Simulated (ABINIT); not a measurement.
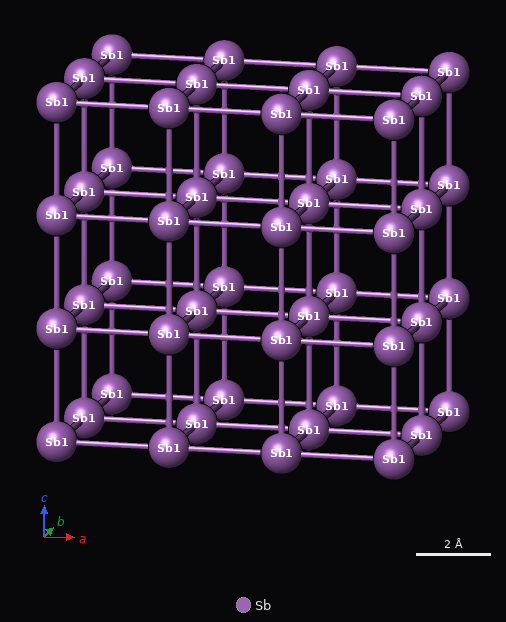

Figure 1. The input geometry (ball-and-stick view of the cell of the calculation, repeated 3 × 2 × 3, seen slightly off an axis; atoms are numbered from 1 in the order of the input). An atom can appear more than once, as a periodic image. Near neighbours in the periodic cell (some may lie outside the picture): Sb has 6 Sb at 3.16 Å.

## Band-structure run, with input and output: Sb (part 1 of 4)

Sb (1 atom in the cell), computed with Kohn-Sham DFT of a periodic cell, PBEsol, PseudoDojo NC SR PBEsol v0.4.1 standard, no spin polarisation (ABINIT 10.8.3).

The structure derives from an entry of the Crystallography Open Database.

### Input file
```
# Datasets: ground state, then fixed potential
ndtset 2

# Pseudopotentials
pp_dirpath "./"
pseudos "Sb.upf"

# Structure
acell 3.16 3.16 3.16 Angstrom
rprim
     1.0000000000     0.0000000000     0.0000000000
     0.0000000000     1.0000000000     0.0000000000
     0.0000000000     0.0000000000     1.0000000000
ntypat 1
znucl 51
natom 1
typat 1
xred
     0.0000000000     0.0000000000     0.0000000000

# Plane-wave basis
ecut 40.0

# Exchange and correlation
ixc -116133

# Bands and occupations
occopt 3
tsmear 0.05 eV

# SCF cycle
nstep 100

# Output
iomode 3
prtwf 0
prteig 0
prtebands 0
enunit 1
prtden1 1

# Dataset 1
kptopt1 1
ngkpt1 8 8 8
nshiftk1 1
shiftk1 0.0 0.0 0.0
nband1 12
tolvrs1 1.0e-10

# Dataset 2: bands along G-X-M-G-R-X
iscf2 -2
getden2 1
nband2 18
nbdbuf2 4
tolwfr2 1.0e-11
kptopt2 -5
ndivsm2 8
prteig2 1
prtvol2 -3
kptbounds2
     0.0000000000     0.0000000000     0.0000000000
     0.0000000000     0.5000000000     0.0000000000
     0.5000000000     0.5000000000     0.0000000000
     0.0000000000     0.0000000000     0.0000000000
     0.5000000000     0.5000000000     0.5000000000
     0.0000000000     0.5000000000     0.0000000000
```

Launched with:
```bash
abinit run.abi > log 2>&1
```

### Output
```
.Version 10.8.3 of ABINIT
 DATASET    1 : space group Pm -3 m (#221); Bravais cP (primitive cubic)
================================================================================
 Values of the parameters that define the memory need for DATASET  1.
     intxc =       0    ionmov =       0      iscf =       7    lmnmax =       6
     lnmax =       6     mgfft =      36  mpssoang =       3    mqgrid =    3001
     natom =       1  nloc_mem =       1    nspden =       1   nspinor =       1
    nsppol =       1      nsym =      48    n1xccc =    2501    ntypat =       1
    occopt =       3   xclevel =       2
       mpw =        2612          nfft =       46656          nkpt =          35
================================================================================
================================================================================

 DATASET    2 : space group Pm -3 m (#221); Bravais cP (primitive cubic)
================================================================================
 Values of the parameters that define the memory need for DATASET  2.
     intxc =       0    ionmov =       0      iscf =      -2    lmnmax =       6
     lnmax =       6     mgfft =      36  mpssoang =       3    mqgrid =    3001
     natom =       1  nloc_mem =       1    nspden =       1   nspinor =       1
    nsppol =       1      nsym =      48    n1xccc =    2501    ntypat =       1
    occopt =       3   xclevel =       2
       mpw =        2598          nfft =       46656          nkpt =          53
================================================================================
================================================================================

--------------------------------------------------------------------------------
------------- Echo of variables that govern the present computation ------------
--------------------------------------------------------------------------------
 -outvars: echo values of preprocessed input variables --------
            acell      5.9715345579E+00  5.9715345579E+00  5.9715345579E+00 Bohr
              amu      1.21753000E+02
             ecut      4.00000000E+01 Hartree
           enunit           1
           getden1          0
           getden2          1
             iscf1          7
             iscf2         -2
              ixc     -116133
           jdtset        1    2
           kptopt1          1
           kptopt2         -5
         kptrlatt        8    0    0      0    8    0      0    0    8
          kptrlen1     4.77722765E+01
          kptrlen2     3.00000000E+01
            natom           1
            nband1         12
            nband2         18
           nbdbuf1          0
           nbdbuf2          4
           ndtset           2
           ndivsm1          0
           ndivsm2          8
            ngfft          36      36      36
             nkpt1         35
             nkpt2         53
            nstep         100
             nsym          48
           ntypat           1
           occopt           3
        prtebands           0
           prteig1          0
           prteig2          1
           prtvol1          0
           prtvol2         -3
            prtwf           0
           shiftk1     0.00000000E+00  0.00000000E+00  0.00000000E+00
           shiftk2     5.00000000E-01  5.00000000E-01  5.00000000E-01
          spgroup         221
           tolvrs1     1.00000000E-10
           tolvrs2     0.00000000E+00
           tolwfr1     0.00000000E+00
           tolwfr2     1.00000000E-11
           tsmear      1.83746611E-03 Hartree
            typat      1
            znucl       51.00000

================================================================================

 chkinp: Checking input parameters for consistency, jdtset=   1.

 chkinp: Checking input parameters for consistency, jdtset=   2.

================================================================================
== DATASET  1 ==================================================================

--- !DatasetInfo
iteration_state: {dtset: 1, }
dimensions: {natom: 1, nkpt: 35, mband: 12, nsppol: 1, nspinor: 1, nspden: 1, mpw: 2612, }
cutoff_energies: {ecut:  40.0, pawecutdg:  -1.0, }
electrons: {nelect:   1.50000000E+01, charge:   0.00000000E+00, occopt:   3.00000000E+00, tsmear:   1.83746611E-03, }
meta: {optdriver: 0, ionmov: 0, optcell: 0, iscf: 7, paral_kgb: 0, }
...

 Real(R)+Recip(G) space primitive vectors, cartesian coordinates (Bohr,Bohr^-1):
 R(1)=  5.9715346  0.0000000  0.0000000  G(1)=  0.1674611  0.0000000  0.0000000
 R(2)=  0.0000000  5.9715346  0.0000000  G(2)=  0.0000000  0.1674611  0.0000000
 R(3)=  0.0000000  0.0000000  5.9715346  G(3)=  0.0000000  0.0000000  0.1674611
 Unit cell volume ucvol=  2.1294029E+02 bohr^3
 Angles (23,13,12)=  9.00000000E+01  9.00000000E+01  9.00000000E+01 degrees

 getcut: wavevector=  0.0000  0.0000  0.0000  ngfft=  36  36  36
         ecut(hartree)=     40.000   => boxcut(ratio)=   2.11749

--- Pseudopotential description ------------------------------------------------
- pspini: atom type   1  psp file is ./Sb.upf
12 -116133 2 -1 1434                          pspcod,pspxc,lmax,lloc,mmax
     nproj     2     2     2

   3.95346149E+02                                ecore*ucvol(ha*bohr**3)
--------------------------------------------------------------------------------

================================================================================

--- !BeginCycle
iteration_state: {dtset: 1, }
solver: {iscf: 7, nstep: 100, nline: 4, wfoptalg: 0, }
tolerances: {tolvrs: 1.00E-10, }
...

     iter   Etot(hartree)      deltaE(h)  residm     vres2
 ETOT  1  -90.622232813260    -9.062E+01 1.124E+00 2.165E-01
 ETOT  2  -90.779708276594    -1.575E-01 7.891E-03 1.408E+00
 ETOT  3  -90.779854339909    -1.461E-04 1.897E-03 7.133E-01
 ETOT  4  -90.779990487771    -1.361E-04 1.811E-03 1.366E-03
 ETOT  5  -90.779990734019    -2.462E-07 1.532E-03 8.395E-05
 ETOT  6  -90.779990738835    -4.816E-09 4.552E-04 4.961E-06
 ETOT  7  -90.779990739832    -9.974E-10 5.039E-04 8.475E-08
 ETOT  8  -90.779990739843    -1.049E-11 2.496E-04 6.315E-11

 At SCF step    8       vres2   =  6.31E-11 < tolvrs=  1.00E-10 =>converged.

 Cartesian components of stress tensor (hartree/bohr^3)
  sigma(1 1)=  1.61169963E-04  sigma(3 2)=  0.00000000E+00
  sigma(2 2)=  1.61169963E-04  sigma(3 1)=  0.00000000E+00
  sigma(3 3)=  1.61169963E-04  sigma(2 1)=  0.00000000E+00

--- !ResultsGS
iteration_state: {dtset: 1, }
comment   : Summary of ground state results
lattice_vectors:
- [  5.9715346,   0.0000000,   0.0000000, ]
- [  0.0000000,   5.9715346,   0.0000000, ]
- [  0.0000000,   0.0000000,   5.9715346, ]
lattice_lengths: [   5.97153,    5.97153,    5.97153, ]
lattice_angles: [ 90.000,  90.000,  90.000, ] # degrees, (23, 13, 12)
lattice_volume:   2.1294029E+02
convergence: {deltae: -1.049E-11, res2:  6.315E-11, residm:  2.496E-04, diffor: null, }
etotal    :  -9.07799907E+01
entropy   :   0.00000000E+00
fermie    :   2.19627923E-01
cartesian_stress_tensor: # hartree/bohr^3
- [  1.61169963E-04,   0.00000000E+00,   0.00000000E+00, ]
- [  0.00000000E+00,   1.61169963E-04,   0.00000000E+00, ]
- [  0.00000000E+00,   0.00000000E+00,   1.61169963E-04, ]
pressure_GPa:  -4.7418E+00
xred      :
- [  0.0000E+00,   0.0000E+00,   0.0000E+00, Sb]
cartesian_forces: # hartree/bohr
- [ -0.00000000E+00,  -0.00000000E+00,  -0.00000000E+00, ]
force_length_stats: {min:   0.00000000E+00, max:   0.00000000E+00, mean:   0.00000000E+00, }
...

 Integrated electronic density in atomic spheres:
 ------------------------------------------------
 Atom  Sphere_radius  Integrated_density
    1        2.00000         11.14971764
================================================================================

 ----iterations are completed or convergence reached----

 Mean square residual over all n,k,spin=   15.280E-07; max=  24.956E-05
 reduced coordinates (array xred) for    1 atoms
       0.000000000000      0.000000000000      0.000000000000
 rms dE/dt=  0.0000E+00; max dE/dt=  0.0000E+00; dE/dt below (all hartree)
    1       0.000000000000      0.000000000000      0.000000000000

 cartesian coordinates (angstrom) at end:
    1      0.00000000000000     0.00000000000000     0.00000000000000

 cartesian forces (hartree/bohr) at end:
    1     -0.00000000000000    -0.00000000000000    -0.00000000000000
 frms,max,avg= 0.0000000E+00 0.0000000E+00   0.000E+00  0.000E+00  0.000E+00 h/b

 cartesian forces (eV/Angstrom) at end:
    1     -0.00000000000000    -0.00000000000000    -0.00000000000000
 frms,max,avg= 0.0000000E+00 0.0000000E+00   0.000E+00  0.000E+00  0.000E+00 e/A
 length scales=  5.971534557869  5.971534557869  5.971534557869 bohr
              =  3.160000000000  3.160000000000  3.160000000000 angstroms
 Fermi (or HOMO) energy (eV) =   5.97638   Average Vxc (eV)= -10.12720
 Eigenvalues (   eV  ) for nkpt=  35  k points:
 kpt#   1, nband= 12, wtk=  0.00195, kpt=  0.0000  0.0000  0.0000 (reduced coord)
 -23.01575  -23.01575  -22.87161  -22.87161  -22.87161   -5.95295    9.16393    9.16393
   9.16393   13.10516   13.10516   13.80464
 prteigrs : prtvol=0 or 1, do not print more k-points.

--- !EnergyTerms
iteration_state     : {dtset: 1, }
comment             : Components of total free energy in Hartree
kinetic             :  5.31399044595912E+01
hartree             :  2.22695536158145E+01
xc                  : -2.24842846669703E+01
Ewald energy        : -5.34529212463439E+01
psp_core            :  1.85660562877127E+00
local_psp           : -7.29267702190236E+01
non_local_psp       : -1.91818107355562E+01
internal            : -9.07797231637170E+01
'-kT*entropy'       : -2.67576125698274E-04
total_energy        : -9.07799907398427E+01
total_energy_eV     : -2.47024939142844E+03
band_energy         : -8.23217101310596E+00
...

 Cartesian components of stress tensor (hartree/bohr^3)
  sigma(1 1)=  1.61169963E-04  sigma(3 2)=  0.00000000E+00
  sigma(2 2)=  1.61169963E-04  sigma(3 1)=  0.00000000E+00
  sigma(3 3)=  1.61169963E-04  sigma(2 1)=  0.00000000E+00

-Cartesian components of stress tensor (GPa)         [Pressure= -4.7418E+00 GPa]
- sigma(1 1)=  4.74178402E+00  sigma(3 2)=  0.00000000E+00
- sigma(2 2)=  4.74178402E+00  sigma(3 1)=  0.00000000E+00
- sigma(3 3)=  4.74178402E+00  sigma(2 1)=  0.00000000E+00

================================================================================
== DATASET  2 ==================================================================

--- !DatasetInfo
iteration_state: {dtset: 2, }
dimensions: {natom: 1, nkpt: 53, mband: 18, nsppol: 1, nspinor: 1, nspden: 1, mpw: 2598, }
cutoff_energies: {ecut:  40.0, pawecutdg:  -1.0, }
electrons: {nelect:   1.50000000E+01, charge:   0.00000000E+00, occopt:   3.00000000E+00, tsmear:   1.83746611E-03, }
meta: {optdriver: 0, ionmov: 0, optcell: 0, iscf: -2, paral_kgb: 0, }
...

 mkfilename : getden/=0, take file _DEN from output of DATASET   1.

 Real(R)+Recip(G) space primitive vectors, cartesian coordinates (Bohr,Bohr^-1):
 R(1)=  5.9715346  0.0000000  0.0000000  G(1)=  0.1674611  0.0000000  0.0000000
 R(2)=  0.0000000  5.9715346  0.0000000  G(2)=  0.0000000  0.1674611  0.0000000
 R(3)=  0.0000000  0.0000000  5.9715346  G(3)=  0.0000000  0.0000000  0.1674611
 Unit cell volume ucvol=  2.1294029E+02 bohr^3
 Angles (23,13,12)=  9.00000000E+01  9.00000000E+01  9.00000000E+01 degrees

 getcut: wavevector=  0.0000  0.0000  0.0000  ngfft=  36  36  36
         ecut(hartree)=     40.000   => boxcut(ratio)=   2.11749
--------------------------------------------------------------------------------

================================================================================
 Non-SCF case, kpt    1 (  0.00000  0.00000  0.00000), residuals and eigenvalues=
  1.79E-12  3.59E-12  6.98E-12  2.41E-12  3.42E-12  8.69E-12  8.33E-12  2.53E-12
  2.90E-12  2.51E-12  3.52E-12  7.31E-12  9.53E-12  7.27E-12  1.94E-10  6.71E-10
  2.68E-08  1.12E-06
 -8.4581E-01 -8.4581E-01 -8.4052E-01 -8.4052E-01 -8.4052E-01 -2.1877E-01
  3.3677E-01  3.3677E-01  3.3677E-01  4.8161E-01  4.8161E-01  5.0731E-01
  9.3739E-01  9.3739E-01  9.3739E-01  9.6579E-01  9.6579E-01  9.6580E-01
 Non-SCF case, kpt    2 (  0.00000  0.06250  0.00000), residuals and eigenvalues=
  5.36E-12  7.02E-12  2.32E-12  2.21E-12  2.38E-12  6.91E-12  4.85E-12  5.11E-12
  4.76E-12  4.77E-12  5.83E-12  6.61E-12  6.31E-12  2.60E-12  5.57E-12  7.10E-11
  2.18E-12  1.65E-08
 -8.4581E-01 -8.4563E-01 -8.4057E-01 -8.4057E-01 -8.4051E-01 -2.1681E-01
  3.1073E-01  3.3866E-01  3.3866E-01  4.8335E-01  4.9562E-01  5.2484E-01
  9.0895E-01  9.0895E-01  9.1076E-01  9.3925E-01  9.5344E-01  9.5344E-01
 Non-SCF case, kpt    3 (  0.00000  0.12500  0.00000), residuals and eigenvalues=
  1.79E-12  1.88E-12  4.19E-12  2.46E-12  4.91E-12  4.65E-12  3.77E-12  8.70E-12
  4.58E-12  3.60E-12  6.20E-12  4.38E-12  4.86E-12  8.10E-12  8.09E-12  4.30E-12
  3.81E-12  2.23E-07
 -8.4578E-01 -8.4511E-01 -8.4071E-01 -8.4071E-01 -8.4050E-01 -2.1097E-01
  2.5985E-01  3.4423E-01  3.4423E-01  4.8856E-01  5.0495E-01  5.8273E-01
  8.5619E-01  8.5619E-01  8.6303E-01  8.9120E-01  9.5733E-01  9.5733E-01
 Non-SCF case, kpt    4 (  0.00000  0.18750  0.00000), residuals and eigenvalues=
  1.80E-12  4.28E-12  1.60E-12  1.10E-12  2.67E-12  1.35E-12  3.49E-12  5.83E-12
  3.31E-12  7.55E-12  9.44E-12  5.67E-12  9.58E-12  9.33E-12  2.09E-12  6.44E-12
  3.51E-10  2.67E-06
 -8.4575E-01 -8.4433E-01 -8.4093E-01 -8.4093E-01 -8.4048E-01 -2.0141E-01
  2.0558E-01  3.5313E-01  3.5313E-01  4.9718E-01  5.1475E-01  6.5325E-01
  8.0499E-01  8.0499E-01  8.1418E-01  8.4255E-01  9.6620E-01  9.6620E-01
 Non-SCF case, kpt    5 (  0.00000  0.25000  0.00000), residuals and eigenvalues=
  8.91E-12  1.46E-12  8.10E-12  3.45E-12  2.26E-12  2.91E-12  6.23E-12  7.90E-12
  8.15E-12  4.98E-12  5.46E-12  1.78E-12  8.99E-12  8.51E-12  6.53E-12  2.13E-12
  1.78E-08  3.50E-05
 -8.4572E-01 -8.4341E-01 -8.4119E-01 -8.4119E-01 -8.4046E-01 -1.8849E-01
  1.5387E-01  3.6467E-01  3.6467E-01  5.0906E-01  5.2780E-01  7.1890E-01
  7.5832E-01  7.5832E-01  7.6821E-01  8.0685E-01  9.7829E-01  9.7836E-01
 Non-SCF case, kpt    6 (  0.00000  0.31250  0.00000), residuals and eigenvalues=
  2.25E-12  1.27E-12  4.76E-12  2.89E-12  1.18E-12  5.78E-12  3.32E-12  5.26E-12
  4.53E-12  2.75E-12  5.65E-12  9.60E-12  2.99E-12  8.99E-12  7.91E-12  3.83E-10
  6.30E-09  4.85E-05
 -8.4568E-01 -8.4249E-01 -8.4145E-01 -8.4145E-01 -8.4044E-01 -1.7298E-01
  1.0727E-01  3.7770E-01  3.7770E-01  5.2385E-01  5.4446E-01  7.1780E-01
  7.1780E-01  7.2376E-01  7.2649E-01  8.3896E-01  9.9243E-01  9.9251E-01
 Non-SCF case, kpt    7 (  0.00000  0.37500  0.00000), residuals and eigenvalues=
  1.85E-12  4.75E-12  3.81E-12  1.46E-12  4.01E-12  4.22E-12  3.98E-12  3.07E-12
  4.53E-12  7.40E-12  6.07E-12  8.43E-12  4.93E-12  4.48E-12  2.67E-12  1.05E-07
  1.45E-07  7.41E-05
 -8.4565E-01 -8.4171E-01 -8.4167E-01 -8.4167E-01 -8.4043E-01 -1.5654E-01
  6.8219E-02  3.9036E-01  3.9036E-01  5.4063E-01  5.6477E-01  6.8544E-01
  6.8544E-01  6.8965E-01  6.9033E-01  9.1565E-01  1.0068E+00  1.0068E+00
 Non-SCF case, kpt    8 (  0.00000  0.43750  0.00000), residuals and eigenvalues=
  3.80E-12  2.34E-12  3.22E-12  1.88E-12  8.42E-12  5.37E-12  3.44E-12  4.99E-12
  3.48E-12  8.04E-12  3.87E-12  7.89E-12  5.71E-12  4.27E-12  8.69E-12  1.18E-05
  1.28E-06  1.48E-04
 -8.4563E-01 -8.4181E-01 -8.4181E-01 -8.4118E-01 -8.4041E-01 -1.4262E-01
  4.0597E-02  3.9998E-01  3.9998E-01  5.5667E-01  5.8820E-01  6.5522E-01
  6.6263E-01  6.6399E-01  6.6399E-01  9.9469E-01  1.0182E+00  1.0184E+00
 Non-SCF case, kpt    9 (  0.00000  0.50000  0.00000), residuals and eigenvalues=
  6.08E-12  3.31E-12  5.28E-12  4.55E-12  2.01E-12  5.36E-12  3.12E-12  6.66E-12
```

Timing: the PBEsol band structure behind this took 29 s (wall time) on one thread of AMD EPYC 9R45 (Zen 5). The host was shared with other jobs, which can slow a run.
